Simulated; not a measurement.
## Run report: GeSi7, geometry relaxation

The run: geometry relaxation of GeSi7 (P-43m, 8 atoms in the cell). Method and program: DFT, PBE, plane waves, PAW, no spin polarisation.

The structure derives from a Materials Project entry. Figures and captions count atoms from 1; the log counts them from 0 in places.

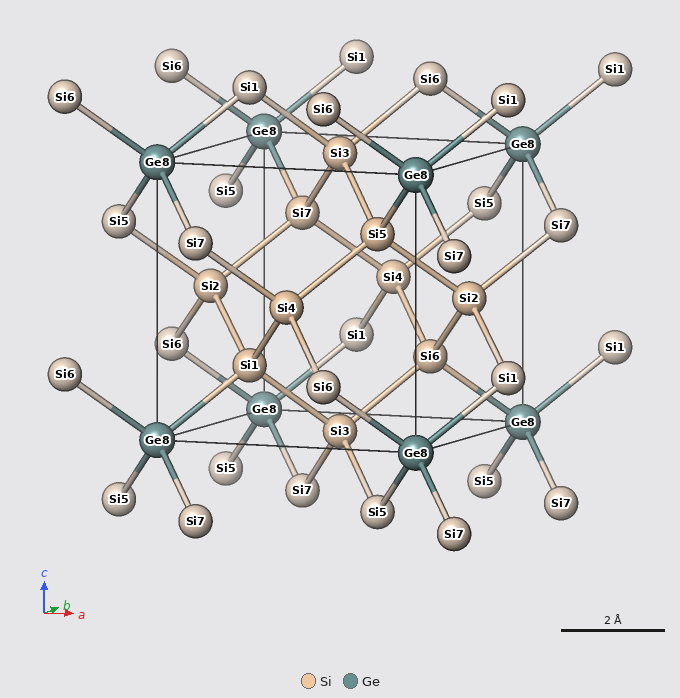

*The structure as given in the input (ball-and-stick view of the cell of the calculation, seen slightly off an axis; neighbours outside the cell are drawn fainter; atoms are numbered from 1 in the order of the input). An atom can appear more than once, as a periodic image.*

### Results in brief

- outcome: converged
- space group (tolerance 0.01 Å): P-43m (215)
- electrons treated: 42
- free energy: −8745.5717 eV
- Fermi energy: 6.530 eV
- pressure: 0.01 GPa
- final volume: 166.45 Å³
- largest force (length of the vector) at the end: 0.006 eV/Å
- final cell: a = 5.501 Å, b = 5.501 Å, c = 5.501 Å, α = 90.00°, β = 90.00°, γ = 90.00°
- hardware: 4 threads of Intel Xeon @ 2.50GHz (Skylake/Cascade Lake), 192 GiB of memory available, shared host
- wall time: 6.4 s (CPU time 22 s)
- peak memory: 0.5 GiB

### Input
```yaml
crystal:
  lattice:
    - [5.46539507, 0.0, 0.0]
    - [0.0, 5.46539507, 0.0]
    - [0.0, 0.0, 5.46539507]
  atoms:
    - { symbol: Si, position: [0.25261521, 0.25261521, 0.25261521] }
    - { symbol: Si, position: [0.0, 0.5, 0.5] }
    - { symbol: Si, position: [0.5, 0.5, 0.0] }
    - { symbol: Si, position: [0.5, 0.0, 0.5] }
    - { symbol: Si, position: [0.74738479, 0.25261521, 0.74738479] }
    - { symbol: Si, position: [0.74738479, 0.74738479, 0.25261521] }
    - { symbol: Si, position: [0.25261521, 0.74738479, 0.74738479] }
    - { symbol: Ge, position: [0.0, 0.0, 0.0] }
kpoints:
  mp_grid: { grid: [4, 4, 4] }
hamiltonian:
  xc: pbe
scf:
  occupations: { method: fermi_dirac, width: 0.02 }
relax:
  f_tol: 0.005
  cell: {}
```

Launch command:
```bash
dft run input.yaml --threads 4 --pin off --max-ram 5529MiB --backend cpu --events-out ev --progress --plain --runs-dir out
```

### Log
```
Engine: dft, x86_64-unknown-linux-gnu
Pseudopotentials: kind: paw
Pseudopotential: Si, paw, valence charge 4, recommended cutoff 420 eV (normal), Si.paw
Pseudopotential: Ge, paw, valence charge 14, recommended cutoff 420 eV (normal), Ge.paw
Functional definition: PBE
  parameter kappa = 0.804
  parameter beta = 0.06672455060314922
  exchange = pbe_x(kappa = kappa, mu = beta*pi^2/3)
  correlation = pbe_c(beta = beta)
Crystal: 8 atoms, lattice volume = 163.254 Å³
Basis set: ecut = 420 eV, 3191 PW (Γ), exchange–correlation on 80×80×80 points (8 copies of the dense FFT grid, shifted against one another)
Bands: 29, of which v1, the nominal top of the filled ones, is band 21 counted from 1 (20 counted from 0)
Symmetry: 24 space group operations
Space group: P-43m (ITA 215), of the structure as read, at distance tolerance 5.5e-5 Å
k-points: 10 of 64 (time reversal used)
Non-local potential: Si, projectors of the file, l = 0: 2, l = 1: 2, l = 2: 2
Non-local potential: Ge, projectors of the file, l = 0: 2, l = 1: 2, l = 2: 3, l = 3: 1
PAW form: soft (Blöchl's): semilocal exchange-correlation on the pseudo side does not see the compensation charge
PAW one-centre angular grid: Si, 110 points (default); XC on 64 Gauss nodes
PAW one-centre angular grid: Ge, 590 points (default); XC on 64 Gauss nodes
Initial density: superposition of atomic densities (neutral atoms: chi_scale 0, normalization atom), corrected by the library's trained network
Initial wavefunctions: pseudopotential atomic-orbital guess
Functional: x = pbe(κ = 0.804, μ = 0.2195149727645171), c = pbe(β = 0.06672455060314922)
SCF iter   1: F=—  HF=-8745.553741 eV  |F-HF|=—  |Δ(HF+E_count)|=         —  Δρ=1.05e-3  dr2=1.28e-3  ethr=1.77e-3  ⟨swp⟩=6.6  Hψ=1453  notcnv=0
preconditioner: auto → Resta (q_TF=auto, 2.176 Å⁻¹)  ε∞=5.3  [insulator: Δε(μ)=0.397 eV  Ē_g=7.949 eV  σ=0.020 eV  W_gap=1.00  n_scr=26 (ndim 8)  ℏωp=16.4 eV  f_vac=0.000  D(μ)=0.00/eV (n_scr^D=0)  ε∞_Penn≈5.3]
SCF iter   2: F=—  HF=-8745.554089 eV  |F-HF|=—  |Δ(HF+E_count)|=   3.48e-4  Δρ=6.61e-4  dr2=4.72e-4  ethr=3.06e-6  ⟨swp⟩=2.2  Hψ=600  notcnv=0  defer=15
SCF iter   3: F=—  HF=-8745.554192 eV  |F-HF|=—  |Δ(HF+E_count)|=   1.03e-4  Δρ=2.93e-4  dr2=1.18e-4  ethr=1.12e-6  ⟨swp⟩=2.7  Hψ=444  notcnv=0  defer=15
SCF iter   4: F=—  HF=-8745.554251 eV  |F-HF|=—  |Δ(HF+E_count)|=   5.88e-5  Δρ=9.31e-5  dr2=1.16e-5  ethr=2.81e-7  ⟨swp⟩=2.3  Hψ=427  notcnv=0  defer=15
SCF iter   5: F=—  HF=-8745.554283 eV  |F-HF|=—  |Δ(HF+E_count)|=   3.20e-5  Δρ=2.96e-5  dr2=1.28e-6  ethr=2.77e-8  ⟨swp⟩=2.0  Hψ=451  notcnv=0  defer=15
SCF iter   6: F=-8745.554284 eV  HF=-8745.554284 eV  |F-HF|=4.00e-8  |Δ(HF+E_count)|=   6.82e-7  Δρ=6.29e-6  dr2=4.25e-8  ethr=2.38e-10  ⟨swp⟩=3.0  Hψ=1158  notcnv=0
SCF 1 converged in 6 iterations: F = -8745.554284 eV  dr2 = 4.25e-8
  greatest PAW one-centre occupation: 0.998 electrons in one spin orbital (limit 2), on the Ge atom at site 7 (counted from 0), in its partial waves of l = 2
relax step   1: F+E_penalty+E_count = -8745.55428389 eV  Δ(F+E_penalty+E_count) = +0.000e0 eV  max|allowed force component| = 2.731e-2 eV/Å  Δτ_max = 0.0000 Å  P = +1.736 GPa  Ω = 163.254 Å³  (6 SCF iters, dr2 threshold 1.00e-7 eV, accepted)
Crystal: 8 atoms, lattice volume = 165.829 Å³
Basis set: ecut = 420 eV, 3239 PW (Γ), exchange–correlation on 80×80×80 points (8 copies of the dense FFT grid, shifted against one another)
Initial density: handed on by an earlier stage of this run
Initial wavefunctions: those handed on with the density
iter 1 solved again at ethr=4.17e-6 eV; its pass at ethr=3.10e-3 eV (dr2=1.75e-3 eV) is discarded
SCF iter   1: F=—  HF=-8745.570983 eV  |F-HF|=—  |Δ(HF+E_count)|=         —  Δρ=8.80e-4  dr2=1.81e-3  ethr=4.17e-6  ⟨swp⟩=2.0  Hψ=1598  notcnv=0
preconditioner: auto → Resta (q_TF=auto, 2.170 Å⁻¹)  ε∞=5.3  [insulator: Δε(μ)=0.399 eV  Ē_g=7.887 eV  σ=0.020 eV  W_gap=1.00  n_scr=26 (ndim 8)  ℏωp=16.3 eV  f_vac=0.000  D(μ)=0.00/eV (n_scr^D=0)  ε∞_Penn≈5.3]
SCF iter   2: F=—  HF=-8745.570643 eV  |F-HF|=—  |Δ(HF+E_count)|=   3.40e-4  Δρ=5.22e-4  dr2=6.70e-4  ethr=4.17e-6  ⟨swp⟩=1.0  Hψ=290  notcnv=0
SCF iter   3: F=—  HF=-8745.570594 eV  |F-HF|=—  |Δ(HF+E_count)|=   4.87e-5  Δρ=7.79e-5  dr2=1.34e-5  ethr=1.59e-6  ⟨swp⟩=2.6  Hψ=465  notcnv=0
SCF iter   4: F=—  HF=-8745.570610 eV  |F-HF|=—  |Δ(HF+E_count)|=   1.61e-5  Δρ=4.22e-5  dr2=2.60e-6  ethr=3.19e-8  ⟨swp⟩=2.0  Hψ=499  notcnv=0
SCF iter   5: F=-8745.570611 eV  HF=-8745.570610 eV  |F-HF|=4.40e-7  |Δ(HF+E_count)|=   2.62e-7  Δρ=1.40e-5  dr2=2.65e-7  ethr=1.90e-9  ⟨swp⟩=4.0  Hψ=960  notcnv=0
SCF 2 converged in 5 iterations: F = -8745.570611 eV  dr2 = 2.65e-7
relax step   2: F+E_penalty+E_count = -8745.57061079 eV  Δ(F+E_penalty+E_count) = -1.633e-2 eV  max|allowed force component| = 7.503e-3 eV/Å  Δτ_max = 0.0037 Å  P = +0.329 GPa  Ω = 165.829 Å³  energy of the carried Pulay correction = -3.622e-4 eV  (5 SCF iters, dr2 threshold 8.00e-7 eV, accepted)
Crystal: 8 atoms, lattice volume = 166.450 Å³
iter 1 solved again at ethr=2.60e-7 eV; its pass at ethr=3.10e-3 eV (dr2=1.09e-4 eV) is discarded
SCF iter   1: F=—  HF=-8745.571166 eV  |F-HF|=—  |Δ(HF+E_count)|=         —  Δρ=2.16e-4  dr2=1.16e-4  ethr=2.60e-7  ⟨swp⟩=3.3  Hψ=1623  notcnv=0
preconditioner: auto → Resta (q_TF=auto, 2.169 Å⁻¹)  ε∞=5.3  [insulator: Δε(μ)=0.418 eV  Ē_g=7.875 eV  σ=0.020 eV  W_gap=1.00  n_scr=26 (ndim 8)  ℏωp=16.3 eV  f_vac=0.000  D(μ)=0.00/eV (n_scr^D=0)  ε∞_Penn≈5.3]
SCF iter   2: F=—  HF=-8745.571191 eV  |F-HF|=—  |Δ(HF+E_count)|=   2.57e-5  Δρ=1.25e-4  dr2=4.02e-5  ethr=2.60e-7  ⟨swp⟩=1.0  Hψ=290  notcnv=0
SCF iter   3: F=—  HF=-8745.571187 eV  |F-HF|=—  |Δ(HF+E_count)|=   4.08e-6  Δρ=2.34e-5  dr2=1.29e-6  ethr=9.57e-8  ⟨swp⟩=2.7  Hψ=465  notcnv=0
SCF iter   4: F=—  HF=-8745.571188 eV  |F-HF|=—  |Δ(HF+E_count)|=   9.46e-7  Δρ=1.30e-5  dr2=2.67e-7  ethr=6.43e-10  ⟨swp⟩=4.0  Hψ=960  notcnv=0
SCF iter   5: F=-8745.571188 eV  HF=-8745.571188 eV  |F-HF|=4.79e-8  |Δ(HF+E_count)|=   8.80e-8  Δρ=4.24e-6  dr2=2.25e-8  ethr=6.35e-10  ⟨swp⟩=4.0  Hψ=915  notcnv=0
SCF 3 converged in 5 iterations: F = -8745.571188 eV  dr2 = 2.25e-8
relax step   3: F+E_penalty+E_count = -8745.57118845 eV  Δ(F+E_penalty+E_count) = -5.777e-4 eV  max|allowed force component| = 3.245e-3 eV/Å  Δτ_max = 0.0011 Å  P = +0.006 GPa  Ω = 166.450 Å³  energy of the carried Pulay correction = -4.488e-4 eV  (5 SCF iters, dr2 threshold 2.70e-7 eV, accepted)
Initial wavefunctions: pseudopotential atomic-orbital guess (no wavefunctions were taken with the density)
iter 1 solved again at ethr=1.42e-7 eV; its pass at ethr=3.10e-3 eV (dr2=5.96e-5 eV) is discarded
SCF iter   1: F=—  HF=-8745.569881 eV  |F-HF|=—  |Δ(HF+E_count)|=         —  Δρ=2.33e-4  dr2=1.95e-6  ethr=1.42e-7  ⟨swp⟩=3.2  Hψ=2245  notcnv=0
preconditioner: auto → Resta (q_TF=auto, 2.169 Å⁻¹)  ε∞=5.3  [insulator: Δε(μ)=0.419 eV  Ē_g=7.876 eV  σ=0.020 eV  W_gap=1.00  n_scr=26 (ndim 8)  ℏωp=16.3 eV  f_vac=0.000  D(μ)=0.00/eV (n_scr^D=0)  ε∞_Penn≈5.3]
SCF iter   2: F=—  HF=-8745.571229 eV  |F-HF|=—  |Δ(HF+E_count)|=   1.35e-3  Δρ=1.18e-4  dr2=4.96e-7  ethr=4.64e-9  ⟨swp⟩=2.2  Hψ=426  notcnv=0
SCF iter   3: F=—  HF=-8745.571657 eV  |F-HF|=—  |Δ(HF+E_count)|=   4.28e-4  Δρ=4.36e-6  dr2=5.58e-9  ethr=1.18e-9  ⟨swp⟩=2.2  Hψ=414  notcnv=0
SCF iter   4: F=—  HF=-8745.571658 eV  |F-HF|=—  |Δ(HF+E_count)|=   5.16e-7  Δρ=8.67e-7  dr2=1.17e-9  ethr=1.33e-11  ⟨swp⟩=2.0  Hψ=500  notcnv=0
SCF iter   5: F=—  HF=-8745.571658 eV  |F-HF|=—  |Δ(HF+E_count)|=  7.93e-10  Δρ=4.25e-7  dr2=4.66e-10  ethr=2.78e-12  ⟨swp⟩=2.0  Hψ=449  notcnv=0
SCF iter   6: F=—  HF=-8745.571658 eV  |F-HF|=—  |Δ(HF+E_count)|=  6.13e-10  Δρ=1.72e-7  dr2=8.96e-11  ethr=1.11e-12  ⟨swp⟩=2.2  Hψ=476  notcnv=0
SCF iter   7: F=-8745.571658 eV  HF=-8745.571658 eV  |F-HF|=3.64e-12  |Δ(HF+E_count)|=  7.82e-11  Δρ=5.69e-8  dr2=1.04e-11  ethr=1.00e-12  ⟨swp⟩=4.0  Hψ=909  notcnv=0
SCF 4 converged in 7 iterations: F = -8745.571658 eV  dr2 = 1.04e-11
relax step   4: F+E_penalty+E_count = -8745.57165763 eV  Δ(F+E_penalty+E_count) = -4.692e-4 eV  max|allowed force component| = 3.232e-3 eV/Å  Δτ_max = 0.0000 Å  P = +0.011 GPa  Ω = 166.450 Å³  stress off target by 1.05e-2 GPa  SCF on the basis re-selected at this cell (its energy is not comparable with the rows above)  (7 SCF iters)
```

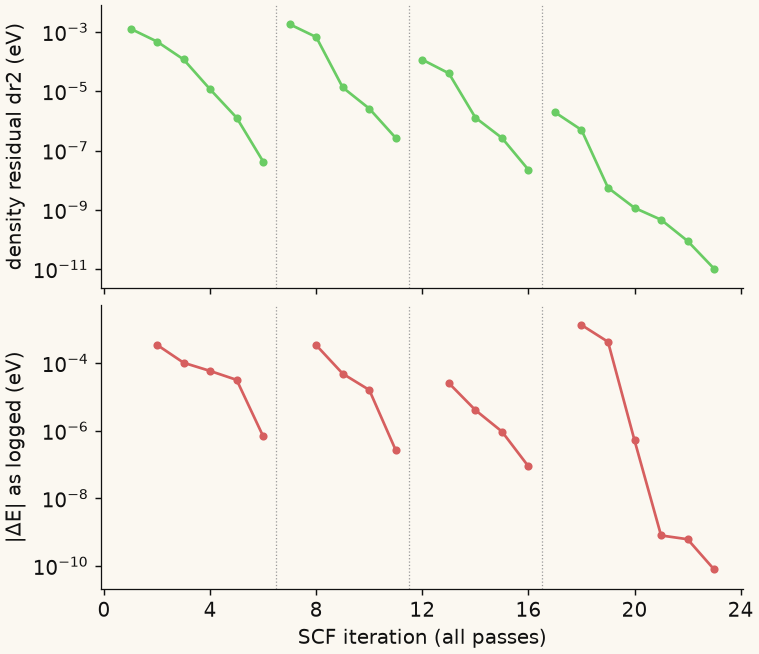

*Convergence of the self-consistent field: density residual dr2 and size of the energy change against the SCF iteration. The dotted lines part the SCF passes of the relaxation: geometry steps, rejected trials and re-solves on a re-selected basis.*

The passes take 6, 5, 5 and 7 iterations.

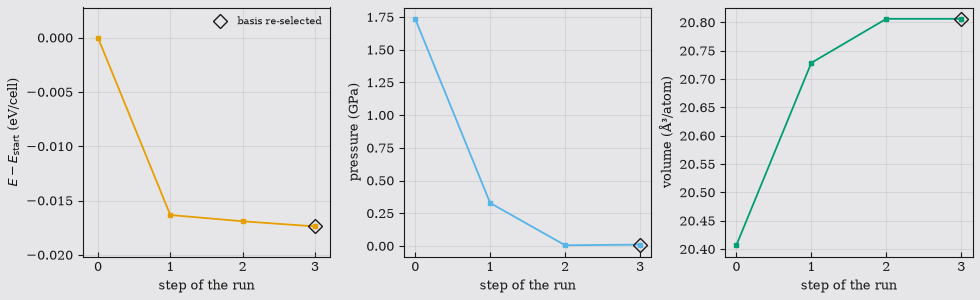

*Progress of the relaxation, step by step (the first geometry is step 0 here and step 1 in the log).*

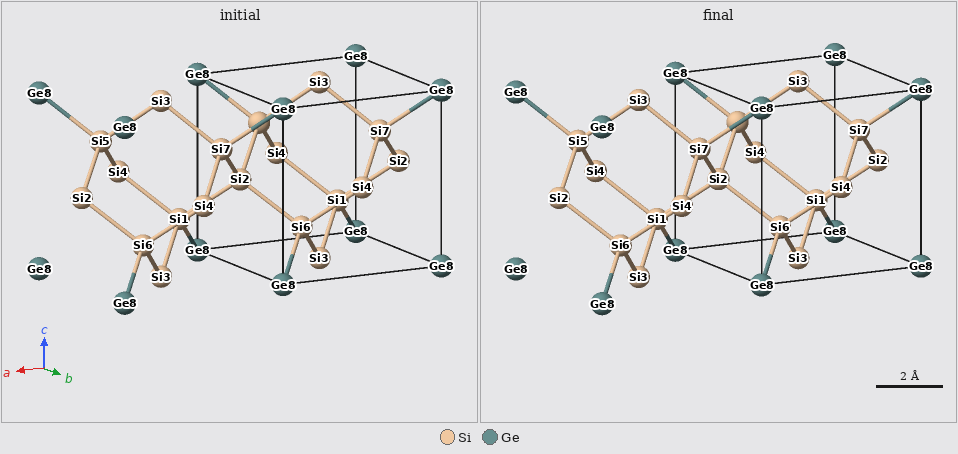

*Before (left) and after (right) the relaxation, at one scale (ball-and-stick view of the cell of the calculation, repeated 2 × 1 × 1, seen at an oblique angle).*

Over 2 geometry steps the energy falls by 16.9 meV per cell of the calculation. The largest force component goes from 0.027 to 0.0032 eV/Å. The pressure goes from 1.74 to 0.01 GPa. No atom moves by more than 0.005 Å relative to the cell. Cell: a = b = c 5.465 → 5.501 Å (+0.6 %). Volume +2.0 %. Among the contacts that change: Si1–Ge8 2.391 → 2.409 Å, Si1–Si2 2.358 → 2.373 Å. The space group stays P-43m (No. 215). A last SCF at the same geometry on a re-selected plane-wave basis shifts the energy by −0.5 meV per cell of the calculation. (Atoms are counted from 1 in the order of the input.)

```
basis re-selected at this cell: Δ(F+E_penalty+E_count) = -4.692e-4 eV, ΔP = +0.005 GPa vs the last step (what re-selecting the basis moved, of the pressure what is left beyond the Pulay correction that the steps carried, after the strain that the cell walked since its last selection, with what the two solves' SCF thresholds leave and, on support functions, any second-order correction that the steps lacked; it is no measure of the basis error at this ecutwfc). This SCF's stress stands 1.05e-2 GPa from its target on what of the cell is left free (relax.cell.stress_tol is 5.00e-2 GPa) and its largest allowed force component is 3.23e-3 eV/Å (relax.f_tol is 5.00e-3 eV/Å): within both
SCF converged after 7 iterations
Free energy (F): -8745.571658 eV
Harris-Foulkes:  -8745.571658 eV  (|F-HF|=3.64e-12)
Internal energy: -8745.571657 eV  (E = F + TS)
E sigma→0 (E₀):  -8745.571657 eV
Entropy (-TS):   -0.000001 eV (-0.000 meV/atom)
Fermi energy:    6.530039 eV
--- Per-component energies (eV) ---
  E_band       = -138.083485
  E_kinetic    = 391.540561
  E_local      = -3232.744760  (includes V_loc(G=0)·N_el)
  E_nonlocal   = 599.904446
  E_hartree    = 1412.378716
  E_xc         = -460.785248
  E_vxc        = -390.397824  (∫ρ·V_xc dr)
  E_paw        = -5609.659156  (= ΣΔE_a)
  E_vpaw       = -331.143722  (= ΣTr[D̂ρ^β])
  E_aug_tail   = 0.000333  (compensation charges beyond the density's cutoff)
  E_ewald      = -1846.206549
  E_smearing   = -0.000001  (= −TS)
  E_closure    = 0.000000  (closes the sum)
  Σ components = -8745.571658   (vs F -8745.571658, Δ=0.00e0)
--- Forces (eV/Å), atoms counted from 1 ---
  atom   1  Si     0.00323159     0.00323159     0.00323159
  atom   2  Si    -0.00000000     0.00000000     0.00000000
  atom   3  Si    -0.00000000     0.00000000     0.00000000
  atom   4  Si    -0.00000000     0.00000000     0.00000000
  atom   5  Si    -0.00323159     0.00323159    -0.00323159
  atom   6  Si    -0.00323159    -0.00323159     0.00323159
  atom   7  Si     0.00323159    -0.00323159    -0.00323159
  atom   8  Ge    -0.00000000     0.00000000     0.00000000
  max |Σ_I F_I| component: 1.25e-16 eV/Å
--- Stress (GPa, compression-positive) ---
        0.010507      -0.000000       0.000000
       -0.000000       0.010507       0.000000
        0.000000       0.000000       0.010507
  P = ⅓ Tr σ = 0.0105 GPa (0.105 kbar)
--- Relaxed structure (3 steps of the walk, 3 accepted, 1 SCFs on fresh bases) ---
  F+E_penalty+E_count = -8745.57165763 eV   max|allowed force component| = 3.232e-3 eV/Å   (the final SCF, on the basis selected at the relaxed cell)
  cell:  # Å, volume = 166.4505 Å³
    - [5.50083152673204, 5.135813185032629e-34, -5.135813185032629e-34]
    - [1.4123486258839729e-33, 5.50083152673204, -1.861732279574328e-33]
    - [-7.703719777548943e-34, -4.81482486096809e-34, 5.50083152673204]
  atoms:
    - { symbol: Si, position: [0.25288925595945966, 0.25288925595945966, 0.25288925595945966] }
    - { symbol: Si, position: [-4.959395243158457e-21, 0.49999999999999994, 0.49999999999999994] }
    - { symbol: Si, position: [0.49999999999999994, 0.49999999999999994, -4.959395243158042e-21] }
    - { symbol: Si, position: [0.49999999999999994, -1.2398488107895207e-20, 0.49999999999999994] }
    - { symbol: Si, position: [0.7471107440405402, 0.25288925595945966, 0.7471107440405402] }
    - { symbol: Si, position: [0.7471107440405402, 0.7471107440405402, 0.25288925595945966] }
    - { symbol: Si, position: [0.25288925595945966, 0.7471107440405402, 0.7471107440405402] }
    - { symbol: Ge, position: [-4.9593952431580565e-21, -1.239848810789523e-20, -4.9593952431580776e-21] }
```

### Trajectory as extended XYZ (Å, eV, eV/Å), 4 frames, from step=1 to step=4
```
8
Lattice="5.4654 0.0000 0.0000 0.0000 5.4654 0.0000 0.0000 0.0000 5.4654" Properties=species:S:1:pos:R:3:forces:R:3 step=1 energy=-8745.55428 pressure_GPa=1.74
Si    1.3806    1.3806    1.3806    0.0273   0.0273   0.0273
Si    0.0000    2.7327    2.7327    0.0000   0.0000   0.0000
Si    2.7327    2.7327    0.0000    0.0000   0.0000   0.0000
Si    2.7327    0.0000    2.7327    0.0000   0.0000   0.0000
Si    4.0848    1.3806    4.0848   -0.0273   0.0273  -0.0273
Si    4.0848    4.0848    1.3806   -0.0273  -0.0273   0.0273
Si    1.3806    4.0848    4.0848    0.0273  -0.0273  -0.0273
Ge    0.0000    0.0000    0.0000    0.0000   0.0000   0.0000
8
Lattice="5.4940 0.0000 0.0000 0.0000 5.4940 0.0000 0.0000 0.0000 5.4940" Properties=species:S:1:pos:R:3:forces:R:3 step=2 energy=-8745.57061 pressure_GPa=0.33
Si    1.3900    1.3900    1.3900   -0.0075  -0.0075  -0.0075
Si    0.0000    2.7470    2.7470    0.0000   0.0000   0.0000
Si    2.7470    2.7470    0.0000    0.0000   0.0000   0.0000
Si    2.7470    0.0000    2.7470    0.0000   0.0000   0.0000
Si    4.1040    1.3900    4.1040    0.0075  -0.0075   0.0075
Si    4.1040    4.1040    1.3900    0.0075   0.0075  -0.0075
Si    1.3900    4.1040    4.1040   -0.0075   0.0075   0.0075
Ge    0.0000    0.0000    0.0000    0.0000   0.0000   0.0000
8
Lattice="5.5008 0.0000 0.0000 0.0000 5.5008 0.0000 0.0000 0.0000 5.5008" Properties=species:S:1:pos:R:3:forces:R:3 step=3 energy=-8745.57119 pressure_GPa=0.01
Si    1.3911    1.3911    1.3911    0.0032   0.0032   0.0032
Si    0.0000    2.7504    2.7504    0.0000   0.0000   0.0000
Si    2.7504    2.7504    0.0000    0.0000   0.0000   0.0000
Si    2.7504    0.0000    2.7504    0.0000   0.0000   0.0000
Si    4.1097    1.3911    4.1097   -0.0032   0.0032  -0.0032
Si    4.1097    4.1097    1.3911   -0.0032  -0.0032   0.0032
Si    1.3911    4.1097    4.1097    0.0032  -0.0032  -0.0032
Ge    0.0000    0.0000    0.0000    0.0000   0.0000   0.0000
8
Lattice="5.5008 0.0000 0.0000 0.0000 5.5008 0.0000 0.0000 0.0000 5.5008" Properties=species:S:1:pos:R:3:forces:R:3 step=4 energy=-8745.57166 pressure_GPa=0.01
Si    1.3911    1.3911    1.3911    0.0032   0.0032   0.0032
Si    0.0000    2.7504    2.7504    0.0000   0.0000   0.0000
Si    2.7504    2.7504    0.0000    0.0000   0.0000   0.0000
Si    2.7504    0.0000    2.7504    0.0000   0.0000   0.0000
Si    4.1097    1.3911    4.1097   -0.0032   0.0032  -0.0032
Si    4.1097    4.1097    1.3911   -0.0032  -0.0032   0.0032
Si    1.3911    4.1097    4.1097    0.0032  -0.0032  -0.0032
Ge    0.0000    0.0000    0.0000    0.0000   0.0000   0.0000
```
